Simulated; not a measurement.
# The vacancy V_Sr in SrO (Fm-3m) at charge 0, part 2 of 2

One charge state (0) of a vacancy in SrO (Fm-3m), run in a cell of 54 host atoms with 1 Sr taken out.

Plane-wave PAW DFT, r2SCAN; relaxation and single points of a defect supercell.

So far: Starting point; Relaxation, r2SCAN.

**2. Relaxation, r2SCAN (continued)**

Level of this step: plane-wave PAW DFT, r2SCAN; relaxation of all atoms of a defect supercell; PAW set soft_1.

Relaxation path:

| step | energy less that of the first step (eV) | largest force component (eV/Å) |
| --- | --- | --- |
| 1 | 0.0000 | 1.4208 |
| 2 | -1.3663 | 0.4276 |
| 3 | -1.5149 | 0.0453 |
| 4 | -1.5159 | 0.0037 |

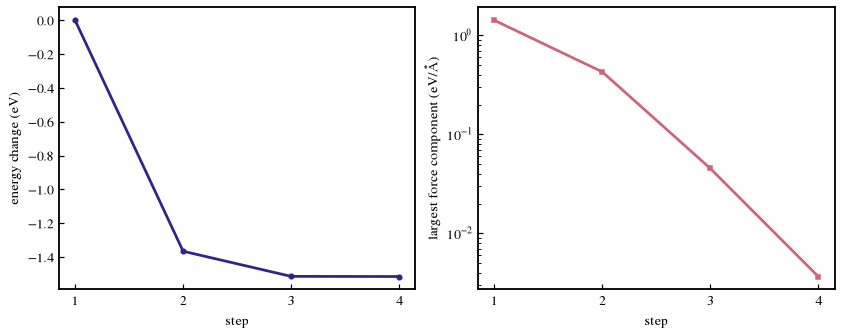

Energy and largest force along the relaxation.

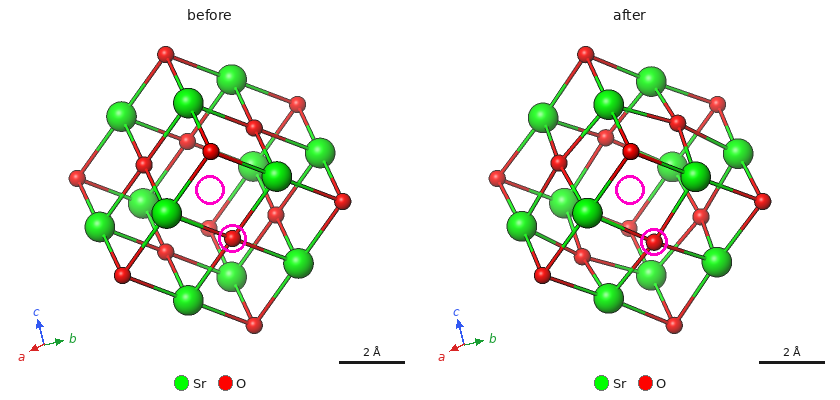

Before and after: the atoms that start within 5 Å of the centre. O51, which moves most, is ringed if it is among them. A ring with no atom in it marks the empty centre.

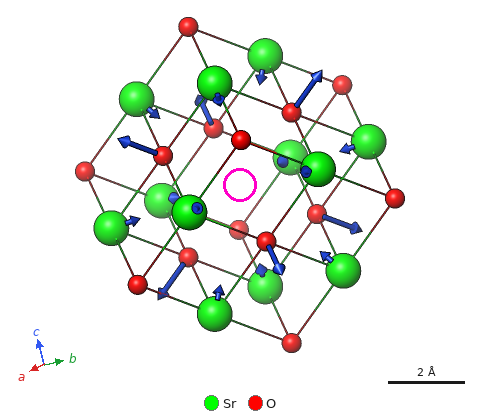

Displacements in the relaxation from the typed sites near the centre, exaggerated, the mean shift taken out; the longest in the cell stands for 0.19 Å. A ring marks the centre wherever it is empty.

The atoms that moved most (Å, from the sites as typed, ahead of the random displacement, the mean shift of all atoms taken out):

| atom | dx | dy | dz | length |
| --- | --- | --- | --- | --- |
| O51 | 0.000 | 0.000 | 0.195 | 0.195 |
| O35 | 0.195 | 0.000 | 0.000 | 0.195 |
| O33 | 0.001 | -0.195 | 0.000 | 0.195 |
| O45 | -0.195 | 0.001 | 0.000 | 0.195 |
| O47 | 0.000 | 0.195 | 0.000 | 0.195 |
| O29 | 0.000 | 0.000 | -0.195 | 0.195 |
| Sr28 | -0.048 | -0.048 | -0.001 | 0.068 |
| Sr32 | -0.048 | -0.001 | -0.048 | 0.068 |

The largest force component ends at 0.0037 eV/Å, within the tolerance of 0.02 eV/Å. The energy fell by 1.52 eV, counted from the randomly displaced start.

The atoms nearest to the centre after the run:

| atom | distance (Å) |
| --- | --- |
| O29 | 2.733 |
| O33 | 2.735 |
| O35 | 2.736 |
| O45 | 2.736 |
| O47 | 2.737 |
| O51 | 2.739 |
| Sr9 | 3.524 |
| Sr21 | 3.525 |
| Sr11 | 3.526 |
| Sr23 | 3.526 |
| Sr25 | 3.526 |
| Sr15 | 3.527 |
| Sr28 | 3.527 |
| Sr32 | 3.529 |
| Sr38 | 3.529 |
| Sr30 | 3.529 |

**3. Levels and charges at this geometry**

Defect states can disperse in a cell of this size, so the energy is taken again at a 2×2×2 shifted mesh, on the relaxed structure. This run also reports how far each state near the gap is spread.

The sampling is now a 2×2×2 shifted mesh.

Input file q0.point/input.yaml:

```yaml
crystal:
  checkpoint: "../q0.relax_smeared.run"
  host: checkpoint
basis:
  ecutwfc: 500
  xc_grid: 2
hamiltonian:
  xc: r2scan
  pseudopotentials: { kind: paw, paw: { folder: soft_1 } }
kpoints:
  mp_grid: { grid: [2, 2, 2], shift: [0.5, 0.5, 0.5] }
scf:
  occupations: { method: fermi_dirac, width: 0.01 }
  max_iter: 60
output:
  forces: true
  eigenvalues: true
  charged_corrections:
    epsilon: 3.86
    static_epsilon: 21.43
    defect_position: [0.5, 0.5, 0.5]
  eigenstates: { localisation: true }
  populations: true
  band_densities: [{ bands: [v1, v1] }, { bands: [c1, c1] }]
  write_density: true
  write_potential: true
  volumetric_format: npy
checkpoint:
  read: "../q0.relax_smeared.run"
  write: "../q0.point.run"
  compress: false
  write_wavefunctions: false
  write_every: 100000
```

The run is started by

```
dft run input.yaml --threads 8 --pin off --max-ram 15073MiB --backend cpu --events-out ev --progress --plain --runs-dir out
```

Numbers of over 12 decimals in the logs are rounded to 6 here.

Output:

```text
[...]
crystal.checkpoint: the structure is that of <dir>, a `relax` run, at its step 4: its result, under r2scan at a charge of 0 e; 53 atoms read, 0 with a starting moment; crystal.structure_sha256 for this input is
[...]
Crystal: 53 atoms, lattice volume = 886.401 Å³
Basis set: ecut = 500 eV, 22419 PW (Γ), exchange–correlation on 160×160×160 points (8 copies of the dense FFT grid, shifted against one another)
Bands: 264, of which v1, the nominal top of the filled ones, is band 211 counted from 1 (210 counted from 0)
Symmetry: 1 space group operations
[...]
k-points: 4 of 8 (time reversal used)
[...]
Stability of the state it starts from, as read at its close in the unpolarized treatment: not read negative (Ritz values of 1 − χ₀K, real part plus size of imaginary part, from 1.0 to 1.1, by its mixing steps under no symmetry)
[...]
SCF iter  14: F=-107866.677768 eV  HF=-107866.677768 eV  |F-HF|=6.23e-8  |Δ(HF+E_count)|=   5.60e-8  Δρ=2.17e-6  dr2=7.50e-8  dr2_τ=1.26e-9  ethr=2.37e-11  ⟨swp⟩=21.5  Hψ=9680  notcnv=0
SCF 1 converged in 14 iterations: F = -107866.677768 eV  dr2 = 7.50e-8
[...]
SCF converged after 14 iterations
Free energy (F): -107866.677768 eV
[...]
Internal energy: -107866.654393 eV  (E = F + TS)
E sigma→0 (E₀):  -107866.666081 eV
Entropy (-TS):   -0.023375 eV (-0.441 meV/atom)
Fermi energy:    7.417873 eV
[...]
--- Forces (eV/Å), atoms counted from 1 ---
  atom   1  Sr    -0.00050047     0.00094668     0.00093795
  atom   2  O     -0.00004073    -0.00007419    -0.00012925
  [... 6 atoms left out ...]
  atom   9  Sr    -0.00145456    -0.00239034    -0.00348047
  [... 1 atom left out ...]
  atom  11  Sr     0.00831520    -0.00027900    -0.00926703
  [... 9 atoms left out ...]
  atom  21  Sr    -0.00359870    -0.00148003    -0.00436681
  [... 1 atom left out ...]
  atom  23  Sr    -0.00054736     0.00868078    -0.01014959
  [... 5 atoms left out ...]
  atom  29  O     -0.00183088    -0.00242932     0.00174304
  [... 3 atoms left out ...]
  atom  33  O     -0.00309679     0.00224243    -0.00278917
  [... 1 atom left out ...]
  atom  35  O     -0.00211531     0.00206744     0.00158639
  [... 9 atoms left out ...]
  atom  45  O      0.00172202    -0.00246519    -0.00217169
  [... 1 atom left out ...]
  atom  47  O      0.00127162    -0.00158893     0.00151659
  [... 3 atoms left out ...]
  atom  51  O      0.00173472     0.00176594    -0.00212052
  [... 2 atoms left out ...]
  max |Σ_I F_I| component: 3.95e-3 eV/Å
--- Band table (eV) ---
[...]
[... further k-points left out ...]
--- Löwdin populations: 53 sites ---
  site symbol       q [e]
     0     Sr      8.3236
     1      O      7.3091
  [... 6 atoms left out ...]
     8     Sr      8.3146
  [... 1 atom left out ...]
    10     Sr      8.3147
  [... 9 atoms left out ...]
    20     Sr      8.3146
  [... 1 atom left out ...]
    22     Sr      8.3147
  [... 5 atoms left out ...]
    28      O      7.2992
  [... 3 atoms left out ...]
    32      O      7.2993
  [... 1 atom left out ...]
    34      O      7.2994
  [... 9 atoms left out ...]
    44      O      7.2993
  [... 1 atom left out ...]
    46      O      7.2993
  [... 3 atoms left out ...]
    50      O      7.2993
  [... 2 atoms left out ...]
  spilling = 0.017742 (of n_electrons = 422.000000)
--- Band densities, each state counted as filled ---
  window                                       electrons  max residual (eV)  cut levels
  bands: [v1, v1]                               2.000000             4.4e-8           4
  bands: [c1, c1]                               2.000000             4.4e-8           1
```

Elapsed: 63 s, on 8 threads of Arm Neoverse V2, shared host; peak memory 5.4 GiB.

Under r2SCAN at a 2×2×2 shifted mesh the largest force component on this structure is 0.01 eV/Å.

From eigenstates.tsv, first k-point; energies on the run's zero. The participation number counts the atoms that a state is spread over, of 53; bands count from 0.

| spin | band | energy (eV) | occupation | participation | largest share on | share |
| --- | --- | --- | --- | --- | --- | --- |
| both | 204 | 7.332 | 2.00 | 27.6 | O29 | 0.05 |
| both | 205 | 7.333 | 2.00 | 22.4 | O12 | 0.07 |
| both | 206 | 7.333 | 2.00 | 22.0 | O31 | 0.08 |
| both | 207 | 7.361 | 1.99 | 22.9 | O4 | 0.06 |
| both | 208 | 7.380 | 1.96 | 24.5 | O35 | 0.07 |
| both | 209 | 7.380 | 1.96 | 24.4 | O29 | 0.07 |
| both | 210 | 7.443 | 0.15 | 20.5 | O33 | 0.10 |
| both | 211 | 7.443 | 0.15 | 20.5 | O29 | 0.10 |
| both | 212 | 11.991 | 0.00 | 46.0 | Sr1 | 0.03 |
| both | 213 | 12.045 | 0.00 | 46.5 | Sr15 | 0.03 |
| both | 214 | 12.045 | 0.00 | 46.5 | Sr1 | 0.03 |

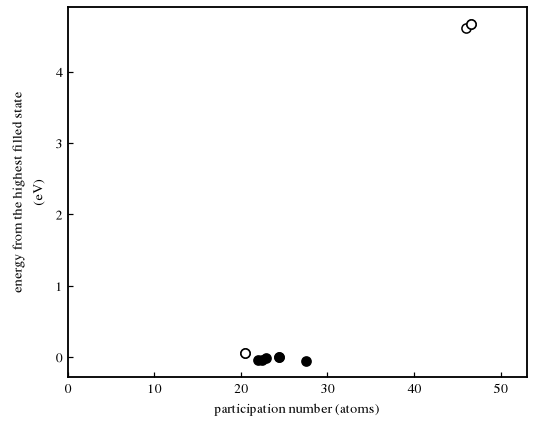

States next to the filling edge at the first k-point: energy against spread. Filled marks are occupied, open marks empty.

Löwdin populations of the atoms near the centre, and their excess over far atoms of the same element, which can also hold differences between inequivalent host sites (the log counts sites from 0):

| atom | distance from the centre (Å) | electrons | excess |
| --- | --- | --- | --- |
| O29 | 2.73 | 7.299 | -0.043 |
| O33 | 2.74 | 7.299 | -0.043 |
| O35 | 2.74 | 7.299 | -0.043 |
| O45 | 2.74 | 7.299 | -0.043 |
| O47 | 2.74 | 7.299 | -0.043 |
| O51 | 2.74 | 7.299 | -0.043 |
| Sr9 | 3.52 | 8.315 | -0.007 |
| Sr21 | 3.52 | 8.315 | -0.007 |

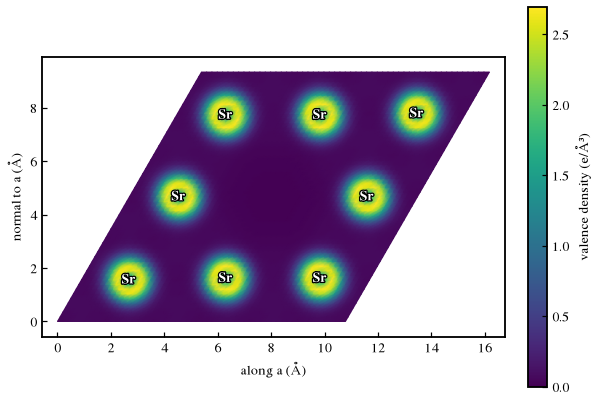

Valence density in the ac plane at fractional y = 0.500, through the centre, with atoms of Sr within 0.45 Å of it. It is the smooth field of the valence electrons, not physical close to the nuclei.

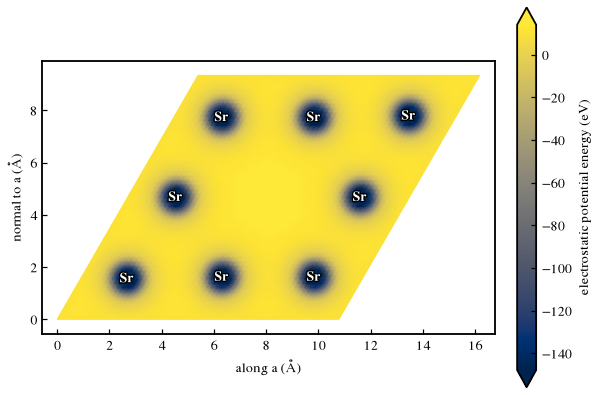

Electrostatic potential energy in the ac plane at fractional y = 0.500, through the centre, with atoms of Sr within 0.45 Å of it. With pseudopotentials it is smooth inside the atoms' cores, unlike the true potential.

From the caveats of place-levels on the r2SCAN run of this state at a 2×2×2 shifted mesh, each cut to its opening words:

- charge 0: its alignment with the host at atomic sites is doubtful: the cell is too small to show whether the defect's potential has decayed: take a larger one

**4. Results**

```json
{
  "charge": "0",
  "total moment": "none, the run has no spin polarisation",
  "energy over the lowest state of this charge, uncorrected": "0.19 eV",
  "energy gained in the first finished relaxation of this state as set up": "1.52 eV, from the randomly displaced start",
  "largest displacement from the ideal sites": "0.19 Å",
  "atoms nearest to the centre": "O 2.73, O 2.74, O 2.74, O 2.74, O 2.74, O 2.74 Å",
  "states at the filling edge": "filled in part"
}
```

**Reading.** At charge 0 the cell relaxes by 1.52 eV from its start (a figure that depends in part on that start) in its first finished relaxation; after the last one (r2SCAN) atoms stand up to 0.19 Å from the ideal sites. place-levels (r2SCAN) holds charge 0 at 2 μB (lowest) and 0 μB (0.19 eV over the lowest), and puts (+1/0) at -0.12 eV (with band filling) and (0/−1) at 0.13 eV above the valence top, with a gap of 3.78 eV. Another run of this charge, with another spin or start, lies 0.19 eV lower under r2SCAN at a 2×2×2 shifted mesh, a margin that sampling or further relaxation can turn. The energy fell by 1.516 eV from the randomly displaced start; against the sites as typed, O51 ends farthest off, by 0.19 Å, once the mean shift is taken out. Under r2SCAN at a 2×2×2 shifted mesh, some levels at the filling edge are filled in part, under a smearing of 0.01 eV. Fixed occupations did not converge here, and a width of 0.01 eV did. Limits: r2SCAN makes the gap too small and tends to spread out bound carriers.

[Logs are printed without paths, hosts, clocks, repeated set-up lines and the standing remarks that a program may print on its own settings, such as how far it seeks lower states.]

[Hosts, paths, dates, database ids (printed as entryN), source tags and the programs' standing remarks are cut or masked in the printed files.]

[A defect's name tells the site on which it was built; relaxed atoms can leave that site.]

[For some hosts the program warned that the k-mesh of the response run may be too coarse for force constants and the static dielectric constant; such warnings are not shown here.]
